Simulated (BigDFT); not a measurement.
NaCl

```
Cl Na
1.0
     3.95140   -3.95140    0.00000
     3.95140    3.95140    0.00000
     0.00000    0.00000    5.58813
Cl Na
4 4
Direct
  0.50000 0.00000 0.00000
  0.00000 0.50000 0.00000
  0.00000 0.00000 0.50000
  0.50000 0.50000 0.50000
  0.50000 0.00000 0.50000
  0.00000 0.50000 0.50000
  0.00000 0.00000 0.00000
  0.50000 0.50000 0.00000
```

Space group Fm-3m; a structure from a database of computed crystals, not necessarily the ambient phase.

Level of theory: BigDFT 1.9.6, BigDFT Kohn-Sham DFT of a periodic cell, PBE, UZH-GTH-PBE.

Predict the valence pseudo-density between the atoms.

Na–Cl (2.79 Å): ρ is about 0.14 e/Å³ halfway.

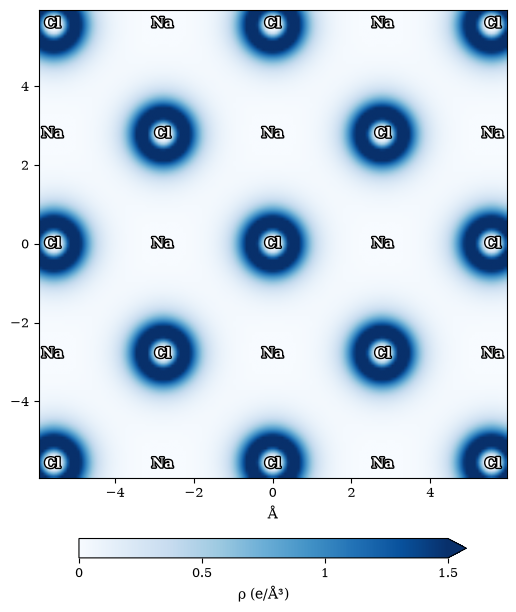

Computed valence pseudo-density on the (100) plane of the conventional cell. 

Core electrons are replaced by pseudopotentials, and the valence fields are smoothed inside the atomic spheres.

The PBE single point behind this took 3.9 min on one thread of Intel Xeon 6975P-C (Granite Rapids). The command was `OMP_NUM_THREADS=1 bigdft`. The host was shared, so the time is rough.
